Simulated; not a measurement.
# Zn_i (6-fold void) (−1) in a 72-atom cell of ZnO (P6_3mc)

Wanted: the geometry of Zn_i (6-fold void) at charge −1 in ZnO (P6_3mc), and the states that it brings. We take a cell of 72 host atoms with 1 Zn put in.

Main program and level: unnamed code; plane-wave PAW DFT, r2SCAN and PBEsol; relaxation and single points of a defect supercell at fixed charge in a uniform background.

## (1) The structure

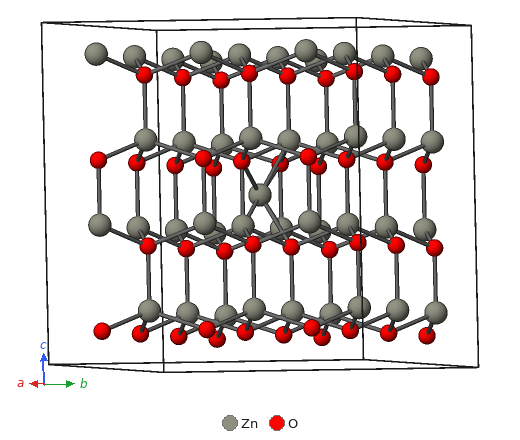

The starting structure, seen slightly off an axis (zinc grey, oxygen red). Some periodic images of atoms are drawn too.

The cell holds 73 atoms: 37 Zn and 36 O. Its edges and angles: a = 9.705 Å, b = 9.705 Å, c = 10.424 Å, α = 90.0°, β = 90.0°, γ = 120.0°. It derives from ZnO (space group P6_3mc). Nearest the centre at fractional (0.719, 0.772, 0.345): Zn73 at 0.00 Å, Zn70 at 1.89 Å, O68 at 1.89 Å, O67 at 1.90 Å, O43 at 1.90 Å, Zn65 at 1.90 Å, Zn41 at 1.90 Å, Zn62 at 2.92 Å. The cell carries charge −1.

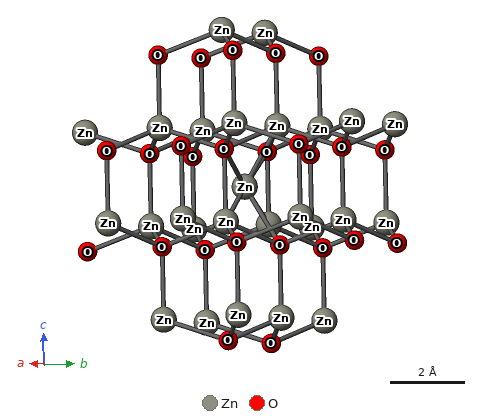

The atoms within 5 Å of the centre.

Coordinates:

```xyz
73
Lattice="9.7047 0.0000 0.0000 -4.8523 8.4045 0.0000 0.0000 0.0000 10.4244" Properties=species:S:1:pos:R:3 pbc="T T T"
Zn    1.6174    0.9338    2.6083
Zn    0.0000    1.8677    0.0022
O     1.6174    0.9338    4.5862
O     0.0000    1.8677    1.9801
Zn    1.6174    0.9338    7.8205
Zn    0.0000    1.8677    5.2144
O     1.6174    0.9338    9.7984
O     0.0000    1.8677    7.1923
Zn    0.0000    3.7353    2.6083
Zn   -1.6174    4.6692    0.0022
O     0.0000    3.7353    4.5862
O    -1.6174    4.6692    1.9801
Zn    0.0000    3.7353    7.8205
Zn   -1.6174    4.6692    5.2144
O     0.0000    3.7353    9.7984
O    -1.6174    4.6692    7.1923
Zn   -1.6174    6.5368    2.6083
Zn   -3.2349    7.4707    0.0022
O    -1.6174    6.5368    4.5862
O    -3.2349    7.4707    1.9801
Zn   -1.6174    6.5368    7.8205
Zn   -3.2349    7.4707    5.2144
O    -1.6174    6.5368    9.7984
O    -3.2349    7.4707    7.1923
Zn    4.8523    0.9338    2.6083
Zn    3.2349    1.8677    0.0022
O     4.8523    0.9338    4.5862
O     3.2349    1.8677    1.9801
Zn    4.8523    0.9338    7.8205
Zn    3.2349    1.8677    5.2144
O     4.8523    0.9338    9.7984
O     3.2349    1.8677    7.1923
Zn    3.2349    3.7353    2.6083
Zn    1.6174    4.6692    0.0022
O     3.2349    3.7353    4.5862
O     1.6174    4.6692    1.9801
Zn    3.2349    3.7353    7.8205
Zn    1.6174    4.6692    5.2144
O     3.2349    3.7353    9.7984
O     1.6174    4.6692    7.1923
Zn    1.6174    6.5368    2.6083
Zn    0.0000    7.4707    0.0022
O     1.6174    6.5368    4.5862
O     0.0000    7.4707    1.9801
Zn    1.6174    6.5368    7.8205
Zn    0.0000    7.4707    5.2144
O     1.6174    6.5368    9.7984
O     0.0000    7.4707    7.1923
Zn    8.0872    0.9338    2.6083
Zn    6.4698    1.8677    0.0022
O     8.0872    0.9338    4.5862
O     6.4698    1.8677    1.9801
Zn    8.0872    0.9338    7.8205
Zn    6.4698    1.8677    5.2144
O     8.0872    0.9338    9.7984
O     6.4698    1.8677    7.1923
Zn    6.4698    3.7353    2.6083
Zn    4.8523    4.6692    0.0022
O     6.4698    3.7353    4.5862
O     4.8523    4.6692    1.9801
Zn    6.4698    3.7353    7.8205
Zn    4.8523    4.6692    5.2144
O     6.4698    3.7353    9.7984
O     4.8523    4.6692    7.1923
Zn    4.8523    6.5368    2.6083
Zn    3.2349    7.4707    0.0022
O     4.8523    6.5368    4.5862
O     3.2349    7.4707    1.9801
Zn    4.8523    6.5368    7.8205
Zn    3.2349    7.4707    5.2144
O     4.8523    6.5368    9.7984
O     3.2349    7.4707    7.1923
Zn    3.2349    6.4841    3.5972
```

The host's dielectric constants go in as inputs: (5.30, 5.30, 5.34) for the electrons alone, (10.07, 10.07, 10.93) with the ions, from a response run on this crystal (DFPT, PBEsol) at that run's own cell.

The cell's shortest repeat is 9.7 Å.

The total moment is held at 1 μB.

## (2) Geometry, r2SCAN

Each atom starts 0.05 Å or so off its site in a random direction: a symmetric start keeps its symmetry, and would miss off-centre moves and Jahn–Teller distortions. Forces are taken at one point at (¼, ¼, ¼). The cell holds 1 electron more than the neutral one, with a uniform background that keeps it neutral on the whole. The electron count is odd, so at least one spin is unpaired; this run locks the moment at 1 μB.

Input file qm1_M1.relax/input.yaml:

```yaml
crystal:
  lattice:
    - [3.23489549, 0.0, 0.0]
    - [-1.61744775, 2.80150168, 0.0]
    - [0.0, 0.0, 5.2122085]
  atoms:
    - { symbol: Zn, position: [0.66666667, 0.33333333, 0.50041752] }
    - { symbol: Zn, position: [0.33333333, 0.66666667, 0.00041752] }
    - { symbol: O, position: [0.66666667, 0.33333333, 0.87989248] }
    - { symbol: O, position: [0.33333333, 0.66666667, 0.37989248] }
  supercell: [3, 3, 2]
  defects:
    - { interstitial: { symbol: Zn, position: [0.719085, 0.771503, 0.345078] } }
total_charge: -1
basis:
  ecutwfc: 500
  xc_grid: 2
hamiltonian:
  xc: r2scan
  pseudopotentials: { kind: paw, paw: { folder: soft_1 } }
kpoints:
  mp_grid: { grid: [1, 1, 1], shift: [0.25, 0.25, 0.25] }
magnetization:
  spin_polarized: true
  initial_magnetization: 1
  spin_locking: { lock_magnetization: hard }
scf:
  occupations: { method: fixed }
  max_iter: 80
output:
  forces: true
  charged_corrections: { epsilon: [5.3, 5.3, 5.34], static_epsilon: [10.07, 10.07, 10.93] }
relax:
  f_tol: 0.02
  max_steps: 80
  random_displacement: { amplitude: 0.05, seed: 875 }
checkpoint:
  write: "../qm1_M1.relax.run"
  compress: false
  write_wavefunctions: true
  write_every: 100000
```

The run is started by

```
$ dft run input.yaml --threads 4 --pin off --max-ram 15073MiB --backend cpu --events-out ev --progress --plain --runs-dir out
```

Numbers of over 12 decimals in the logs are rounded to 6 here.

The log of the run:

```text
[... repeated set-up lines and file paths are left out, and long positions are rounded to six places ...]
Warning: This run holds its total moment fixed (magnetization.spin_locking.lock_magnetization: hard) and mixes its density by anderson or broyden (scf.mixing.algorithm, typed or taken by auto). [...]
Engine: dft, aarch64-unknown-linux-gnu
Pseudopotentials: kind: paw
Pseudopotential: Zn, paw, valence charge 12, recommended cutoff 500 eV (meta_gga), soft_1/Zn.paw
Pseudopotential: O, paw, valence charge 6, recommended cutoff 500 eV (meta_gga), soft_1/O.paw
Functional definition: r2SCAN
  parameter k0 = 0.174
  parameter k1 = 0.065
  parameter a1 = 4.9479
  exchange = r2scan_x(k0 = k0, k1 = k1, a1 = a1)
  correlation = r2scan_c
Crystal: 73 atoms, lattice volume = 850.248 Å³
Basis set: ecut = 500 eV, 21561 PW (Γ), exchange–correlation on 144×144×160 points (8 copies of the dense FFT grid, shifted against one another)
Bands: 404, of which v1, the nominal top of the filled ones, is band 331 counted from 1 (330 counted from 0)
Symmetry: 1 space group operations
k-points: 1
Non-local potential: Zn, projectors of the file, l = 0: 2, l = 1: 2, l = 2: 3, l = 3: 1
Non-local potential: O, projectors of the file, l = 0: 2, l = 1: 2, l = 2: 1
PAW form: soft (Blöchl's): semilocal exchange-correlation on the pseudo side does not see the compensation charge
PAW frozen core: Zn, regenerated for the run's functional (the file was generated under x = pbe(κ = 0.804, μ = 0.219515), c = pbe(β = 0.066725))
PAW frozen core: O, regenerated for the run's functional (the file was generated under x = pbe(κ = 0.804, μ = 0.219515), c = pbe(β = 0.066725))
PAW one-centre angular grid: Zn, 590 points (default); XC on 160 Gauss nodes
PAW one-centre angular grid: O, 302 points (default); XC on 160 Gauss nodes
Initial density: superposition of atomic densities (chi_scale 0.1, normalization cell, long waves kept (reshape's long-wave potential 0.39 eV rms))
Starting moments: Σ|m| = 1 μB on 73 of 73 sites
Initial wavefunctions: pseudopotential atomic-orbital guess
Functional: x = r2scan, c = r2scan; τ floored in thin density (d = 2e-4 eV/Å³)
SCF iter   1: F=—  HF=-143538.551619 eV  |F-HF|=—  |Δ(HF+E_count)|=         —  Δρ=5.95e-2 (↑5.72e-2 ↓5.95e-2)  dr2=6.47e1  dr2_τ=4.05e-1  dr2_m=1.76e-2  M=1.000 μB ∫|m|=1.002 μB  β_m=1.20  ethr=3.10e-3  ⟨swp⟩=5.0  Hψ=3390  notcnv=0  defer=140
preconditioner: auto → Resta (q_TF=auto, 2.616 Å⁻¹)  ε∞=5.8  [insulator: Δε(μ)=0.601 eV  Ē_g=14.905 eV  n_scr=242 (ndim 8)  ℏωp=32.7 eV  f_vac=0.000  ε∞_Penn≈5.8]
spin=Collinear: Resta preconditioning applied to the charge; magnetization (m = ρ↑ − ρ↓) channel mixes plain (no charge-response kernel on spin).
SCF iter   2: F=—  HF=-143525.730225 eV  |F-HF|=—  |Δ(HF+E_count)|=    1.28e1  Δρ=3.09e-2 (↑3.09e-2 ↓3.07e-2)  dr2=2.10e1  dr2_τ=8.36e-2  dr2_m=7.45e-4  M=1.000 μB ∫|m|=1.046 μB  β_m=1.20  ethr=3.10e-3  ⟨swp⟩=2.0  Hψ=1482  notcnv=0  defer=138  κ⁻¹=1.0e0(r=1)
SCF iter   3: F=—  HF=-143523.705274 eV  |F-HF|=—  |Δ(HF+E_count)|=    2.02e0  Δρ=8.55e-3 (↑8.45e-3 ↓8.55e-3)  dr2=2.56e0  dr2_τ=1.36e-2  dr2_m=1.49e-3  M=1.000 μB ∫|m|=1.088 μB  β_m=1.20  ethr=3.10e-3  ⟨swp⟩=2.0  Hψ=1255  notcnv=0  defer=142  κ⁻¹=1.8e-2(r=2)
SCF iter   4: F=—  HF=-143523.291697 eV  |F-HF|=—  |Δ(HF+E_count)|=   4.14e-1  Δρ=4.12e-3 (↑3.88e-3 ↓4.12e-3)  dr2=3.89e-1  dr2_τ=5.29e-3  dr2_m=2.15e-3  M=1.000 μB ∫|m|=1.086 μB  β_m=1.20  ethr=3.88e-4  ⟨swp⟩=2.0  Hψ=1371  notcnv=0  defer=143  κ⁻¹=7.9e-3(r=3)
SCF iter   5: F=—  HF=-143523.549363 eV  |F-HF|=—  |Δ(HF+E_count)|=   2.58e-1  Δρ=3.37e-3 (↑3.37e-3 ↓3.21e-3)  dr2=1.64e-1  dr2_τ=1.36e-3  dr2_m=1.78e-4  M=1.000 μB ∫|m|=1.092 μB  β_m=1.20  ethr=5.89e-5  ⟨swp⟩=3.0  Hψ=1267  notcnv=0  defer=143  κ⁻¹=8.3e-4(r=4)
SCF iter   6: F=—  HF=-143523.651845 eV  |F-HF|=—  |Δ(HF+E_count)|=   1.02e-1  Δρ=1.27e-3 (↑9.60e-4 ↓1.27e-3)  dr2=2.54e-2  dr2_τ=2.17e-4  dr2_m=5.73e-4  M=1.000 μB ∫|m|=1.091 μB  β_m=1.20  ethr=2.48e-5  ⟨swp⟩=3.0  Hψ=1305  notcnv=0  defer=143  κ⁻¹=3.2e-4(r=5)
SCF iter   7: F=—  HF=-143523.640647 eV  |F-HF|=—  |Δ(HF+E_count)|=   1.12e-2  Δρ=5.07e-4 (↑5.07e-4 ↓4.74e-4)  dr2=4.96e-3  dr2_τ=4.39e-5  dr2_m=3.48e-5  M=1.000 μB ∫|m|=1.092 μB  β_m=1.20  ethr=3.84e-6  ⟨swp⟩=2.0  Hψ=1367  notcnv=0  defer=143  κ⁻¹=8.3e-5(r=6)
SCF iter   8: F=—  HF=-143523.641267 eV  |F-HF|=—  |Δ(HF+E_count)|=   6.20e-4  Δρ=2.92e-4 (↑2.92e-4 ↓2.88e-4)  dr2=1.05e-3  dr2_τ=1.31e-5  dr2_m=2.40e-6  M=1.000 μB ∫|m|=1.092 μB  β_m=1.20  ethr=7.50e-7  ⟨swp⟩=2.0  Hψ=1368  notcnv=0  defer=143  κ⁻¹=1.1e-5(r=7)
SCF iter   9: F=—  HF=-143523.646220 eV  |F-HF|=—  |Δ(HF+E_count)|=   4.95e-3  Δρ=2.38e-4 (↑2.38e-4 ↓2.32e-4)  dr2=7.41e-4  dr2_τ=3.28e-6  dr2_m=6.77e-7  M=1.000 μB ∫|m|=1.092 μB  β_m=1.20  ethr=1.59e-7  ⟨swp⟩=3.0  Hψ=1349  notcnv=0  defer=143  κ⁻¹=3.3e-6(r=8)
SCF iter  10: F=—  HF=-143523.646835 eV  |F-HF|=—  |Δ(HF+E_count)|=   6.15e-4  Δρ=1.15e-4 (↑1.13e-4 ↓1.15e-4)  dr2=2.16e-4  dr2_τ=1.07e-6  dr2_m=5.28e-8  M=1.000 μB ∫|m|=1.092 μB  β_m=1.20  ethr=1.12e-7  ⟨swp⟩=2.0  Hψ=1261  notcnv=0  defer=143  κ⁻¹=6.3e-7(r=8)
SCF iter  11: F=—  HF=-143523.646799 eV  |F-HF|=—  |Δ(HF+E_count)|=   3.64e-5  Δρ=4.73e-5 (↑4.73e-5 ↓4.19e-5)  dr2=3.99e-5  dr2_τ=4.08e-7  dr2_m=3.28e-7  M=1.000 μB ∫|m|=1.092 μB  β_m=1.20  ethr=3.26e-8  ⟨swp⟩=2.5  Hψ=1248  notcnv=0  defer=143  κ⁻¹=3.9e-6(r=8)
SCF iter  12: F=—  HF=-143523.646794 eV  |F-HF|=—  |Δ(HF+E_count)|=   4.55e-6  Δρ=2.36e-5 (↑2.36e-5 ↓2.12e-5)  dr2=6.37e-6  dr2_τ=6.54e-8  dr2_m=6.31e-8  M=1.000 μB ∫|m|=1.092 μB  β_m=1.20  ethr=1.51e-9  ⟨swp⟩=4.0  Hψ=2727  notcnv=0  κ⁻¹=6.9e-6(r=8)
SCF iter  13: F=-143523.646797 eV  HF=-143523.646796 eV  |F-HF|=7.24e-7  |Δ(HF+E_count)|=   2.26e-6  Δρ=8.41e-6 (↑7.68e-6 ↓8.41e-6)  dr2=1.19e-6  dr2_τ=1.49e-8  dr2_m=1.93e-8  M=1.000 μB ∫|m|=1.092 μB  ethr=9.64e-10  ⟨swp⟩=3.0  Hψ=2101  notcnv=0
SCF 1 converged in 13 iterations: F = -143523.646797 eV  dr2 = 1.19e-6
  greatest PAW one-centre occupation: 0.988 electrons in one spin orbital (limit 2), on the Zn atom at site 69 (counted from 0), in its partial waves of l = 2
relax step   1: F+E_penalty+E_count = -143523.64679711 eV  Δ(F+E_penalty+E_count) = +0.000e0 eV  max|allowed force component| = 8.161e0 eV/Å  Δτ_max = 0.0000 Å  (13 SCF iters, dr2 threshold 1.00e-5 eV, accepted)
[... the SCF cycles and remarks between the steps are left out from here to the last step ...]
relax step   2: F+E_penalty+E_count = -143527.55537929 eV  Δ(F+E_penalty+E_count) = -3.909e0 eV  max|allowed force component| = 3.294e0 eV/Å  Δτ_max = 0.1675 Å  (8 SCF iters, dr2 threshold 1.00e-4 eV, accepted)
[...]
SCF iter   4: F=—  HF=-143529.924740 eV  |F-HF|=—  |Δ(HF+E_count)|=   4.35e-5  Δρ=2.51e-5 (↑2.51e-5 ↓2.49e-5)  dr2=1.41e-5  dr2_τ=1.72e-7  dr2_m=4.61e-7  M=1.000 μB ∫|m|=1.074 μB  β_m=1.20  ethr=8.03e-8  ⟨swp⟩=2.0  Hψ=1261  notcnv=0  defer=142  κ⁻¹=1.9e-3(r=3)
SCF iter   5: F=—  HF=-143529.925447 eV  |F-HF|=—  |Δ(HF+E_count)|=   7.08e-4  Δρ=1.60e-5 (↑1.54e-5 ↓1.60e-5)  dr2=7.35e-6  dr2_τ=6.13e-8  dr2_m=4.34e-8  M=1.000 μB ∫|m|=1.074 μB  β_m=1.20  ethr=2.14e-9  ⟨swp⟩=2.0  Hψ=1263  notcnv=0  defer=136  κ⁻¹=4.4e-4(r=4)
SCF iter   6: F=—  HF=-143529.925451 eV  |F-HF|=—  |Δ(HF+E_count)|=   3.63e-6  Δρ=8.97e-6 (↑8.97e-6 ↓8.71e-6)  dr2=2.89e-6  dr2_τ=2.13e-8  dr2_m=1.48e-8  M=1.000 μB ∫|m|=1.074 μB  β_m=1.20  ethr=1.11e-9  ⟨swp⟩=2.0  Hψ=1262  notcnv=0  defer=136  κ⁻¹=9.3e-5(r=5)
SCF iter   7: F=—  HF=-143529.925452 eV  |F-HF|=—  |Δ(HF+E_count)|=   9.19e-7  Δρ=2.91e-6 (↑2.74e-6 ↓2.91e-6)  dr2=3.21e-7  dr2_τ=2.57e-9  dr2_m=3.29e-9  M=1.000 μB ∫|m|=1.074 μB  β_m=1.20  ethr=4.38e-10  ⟨swp⟩=2.0  Hψ=1314  notcnv=0  defer=136  κ⁻¹=2.7e-5(r=6)
SCF iter   8: F=—  HF=-143529.925452 eV  |F-HF|=—  |Δ(HF+E_count)|=   2.56e-8  Δρ=1.87e-6 (↑1.87e-6 ↓1.82e-6)  dr2=8.39e-8  dr2_τ=5.20e-10  dr2_m=2.23e-10  M=1.000 μB ∫|m|=1.074 μB  β_m=1.20  ethr=1.51e-11  ⟨swp⟩=4.0  Hψ=2141  notcnv=0  κ⁻¹=4.1e-6(r=7)
SCF iter   9: F=-143529.925452 eV  HF=-143529.925452 eV  |F-HF|=2.46e-8  |Δ(HF+E_count)|=   1.11e-7  Δρ=9.92e-7 (↑9.67e-7 ↓9.92e-7)  dr2=2.43e-8  dr2_τ=1.61e-10  dr2_m=1.09e-10  M=1.000 μB ∫|m|=1.074 μB  ethr=1.27e-11  ⟨swp⟩=4.0  Hψ=2071  notcnv=0
SCF 13 converged in 9 iterations: F = -143529.925452 eV  dr2 = 2.43e-8
relax step  13: F+E_penalty+E_count = -143529.92545207 eV  Δ(F+E_penalty+E_count) = -1.136e-3 eV  max|allowed force component| = 9.920e-3 eV/Å  Δτ_max = 0.0073 Å  (9 SCF iters, accepted)
NSCF: frozen V_eff on 1 k-points
the band table was solved once a step of the walk had ended and its energy, with any forces and stress, was formed, with the checks that follow a solve (3117 applications of the Hamiltonian). They found nothing against the state; [...]
iter 1 solved again at ethr=3.66e-12 eV; its pass at ethr=3.10e-3 eV (dr2=2.42e-8 eV) is discarded
SCF iter   1: F=—  HF=-143529.925452 eV  |F-HF|=—  |Δ(HF+E_count)|=         —  Δρ=9.91e-7 (↑9.66e-7 ↓9.91e-7)  dr2=2.42e-8  dr2_τ=1.61e-10  dr2_m=1.09e-10  M=1.000 μB ∫|m|=1.074 μB  β_m=1.20  ethr=3.66e-12  ⟨swp⟩=3.0  Hψ=3021  notcnv=0
SCF iter   2: F=-143529.925452 eV  HF=-143529.925452 eV  |F-HF|=1.26e-8  |Δ(HF+E_count)|=   1.50e-8  Δρ=7.27e-7 (↑7.27e-7 ↓7.27e-7)  dr2=1.53e-8  dr2_τ=8.41e-11  dr2_m=5.35e-12  M=1.000 μB ∫|m|=1.074 μB  ethr=3.66e-12  ⟨swp⟩=3.0  Hψ=1479  notcnv=0
SCF 14 converged in 2 iterations: F = -143529.925452 eV  dr2 = 1.53e-8
NSCF: frozen V_eff on 1 k-points
the band table was solved once a step of the walk had ended and its energy, with any forces and stress, was formed, with the checks that follow a solve (2276 applications of the Hamiltonian). They found nothing against the state; [...]
SCF converged after 2 iterations
Stability not checked: this state was not tested for a lower state beside it, because the mixer in use, unlike msr1, does not test its closes by its own steps (another_mixer; see scf.mixing.algorithm and scf.lower_state_search)
Magnetization: 1.0000 μB (331.0000 up, 330.0000 down)
Absolute magnetization: 1.0891 μB (∫|ρ↑−ρ↓|, with the PAW one-centre terms)
Spin contamination: 0.0007 ħ² per cell (⟨S²⟩ above its minimum at these occupations)
Per-site moments (μB) at R_I (Å): [(0.00216848, 0.807133), (0.00241501, 0.807843), (0.00796361, 0.808000), [... 70 left out ...]
Free energy (F): -143529.925452 eV
Harris-Foulkes:  -143529.925452 eV  (|F-HF|=1.26e-8)
Internal energy: -143529.925452 eV  (E = F + TS)
E sigma→0 (E₀):  -143529.925452 eV
Fermi energy:    9.890461 (↑ 9.890461, ↓ 8.896467) eV
--- Per-component energies (eV) ---
  E_band       = 1032.495986
  E_kinetic    = 11524.136728
  E_local      = -81584.565055  (includes V_loc(G=0)·N_el)
  E_nonlocal   = 32639.314088
  E_hartree    = 30794.131733
  E_xc         = -5132.746510
  E_vxc        = -5562.661469  (∫ρ·V_xc dr)
  E_paw        = -76920.606054  (= ΣΔE_a)
  E_vpaw       = -17898.903737  (= ΣTr[D̂ρ^β])
  E_aug_tail   = 0.011675  (compensation charges beyond the density's cutoff)
  E_vtau       = 326.898860  (kinetic-family band-sum trace: ∫τ·v_τ [+ j·A + Jᵃ·Aᵃ] dr)
  E_ewald      = -54841.695353
  E_core_change = -7.906705  (= ΣΔE_core)
  E_smearing   = -0.000000  (= −TS)
  E_closure    = 0.000000  (closes the sum)
  E_deformation_potential = -14.405299  (in the stress; not in F)
  Σ components = -143529.925452   (vs F -143529.925452, Δ=0.00e0)
--- Forces (eV/Å), atoms counted from 1 ---
  atom   1  Zn    -0.00300078     0.00370207     0.00158914
  atom   2  Zn     0.00211031    -0.00169175     0.00080891
  [... 35 atoms left out ...]
  atom  38  Zn     0.00327402     0.00358164     0.00107817
  [... 2 atoms left out ...]
  atom  41  Zn     0.00849018    -0.00496507    -0.00031094
  [... 1 atom left out ...]
  atom  43  O      0.00336087    -0.00532537     0.00168154
  [... 16 atoms left out ...]
  atom  60  O     -0.00480415     0.00245519    -0.00051300
  [... 1 atom left out ...]
  atom  62  Zn    -0.00124820    -0.00141272    -0.00443506
  [... 2 atoms left out ...]
  atom  65  Zn    -0.00469609    -0.00121096    -0.00176098
  [... 1 atom left out ...]
  atom  67  O     -0.00362525    -0.00993359    -0.00089652
  atom  68  O     -0.00126956    -0.00670340     0.00373787
  [... 1 atom left out ...]
  atom  70  Zn    -0.00147902    -0.00256749     0.00420997
  [... 2 atoms left out ...]
  atom  73  Zn     0.00017925     0.00259601     0.00054774
  max |Σ_I F_I| component: 1.95e-2 eV/Å
--- Charged-cell corrections in eV (Makov–Payne, q = -1.000 e, ε = [10.070, 10.070, 10.930]) ---
  F (periodic)     = -143529.925452  (uncorrected; the corrections below are reported, never added to it)
  E_corr1          = +0.209311  (monopole, q²α_M/2ε̄L, of the cell on which ε is isotropic)
  F Makov-Payne    = -143529.716141  (F + E_corr1; no measured alignment; for a localised charge, not one spread in a band: unchecked)
  no potential alignment in this run, which stands beside a crystal: run the host's input off dft write-host-input, and read the two finished runs by dft place-levels (neither reads a slab, a wire or a sheet, whose cell leaves a vacuum)
--- Band table (eV) ---
  k-point 0 ↑: bands = ["-11.9637", "-11.8514", "-11.8062", "-11.7434", [... 396 left out ...] "17.9454", "18.0127", "18.0438", "18.0924"]
  k-point 0 ↓: bands = ["-11.9400", "-11.8272", "-11.7841", "-11.7221", [... 396 left out ...] "17.9770", "18.0399", "18.0766", "18.1215"]
--- Relaxed structure (13 steps of the walk, 11 accepted, 0 SCFs on fresh bases) ---
  F+E_penalty+E_count = -143529.92545207 eV   max|allowed force component| = 9.920e-3 eV/Å
  atoms:
    - { symbol: Zn, position: [0.223184, 0.111897, 0.249066] }
    - { symbol: Zn, position: [0.112513, 0.222652, 0.005862] }
    [... 35 atoms left out ...]
    - { symbol: Zn, position: [0.418413, 0.529587, 0.531154] }
    [... 2 atoms left out ...]
    - { symbol: Zn, position: [0.559594, 0.775558, 0.198862] }
    [... 1 atom left out ...]
    - { symbol: O, position: [0.561906, 0.771770, 0.522941] }
    [... 16 atoms left out ...]
    - { symbol: O, position: [0.780575, 0.554518, 0.189563] }
    [... 1 atom left out ...]
    - { symbol: Zn, position: [0.783400, 0.552202, 0.504614] }
    [... 2 atoms left out ...]
    - { symbol: Zn, position: [0.887090, 0.782207, 0.241171] }
    [... 1 atom left out ...]
    - { symbol: O, position: [0.884947, 0.778950, 0.444514] }
    - { symbol: O, position: [0.795360, 0.903951, 0.162057] }
    [... 1 atom left out ...]
    - { symbol: Zn, position: [0.804733, 0.915706, 0.530914] }
    [... 2 atoms left out ...]
    - { symbol: Zn, position: [0.637742, 0.696714, 0.379163] }
```

The job ended after 15 min (4 threads of Arm Neoverse V2, shared host; peak memory 5.1 GiB; 61 min of CPU time).

(Continued in part 2 of 2.)

[Logs are printed without paths, hosts, clocks, repeated set-up lines and the standing remarks that a program may print on its own settings, such as how far it seeks lower states.]

[Hosts, paths, dates, database ids (printed as entryN), source tags and the programs' standing remarks are cut or masked in the printed files.]

[A defect's name tells the site on which it was built; relaxed atoms can leave that site.]

[For some hosts the program warned that the k-mesh of the response run may be too coarse for force constants and the static dielectric constant; such warnings are not shown here.]
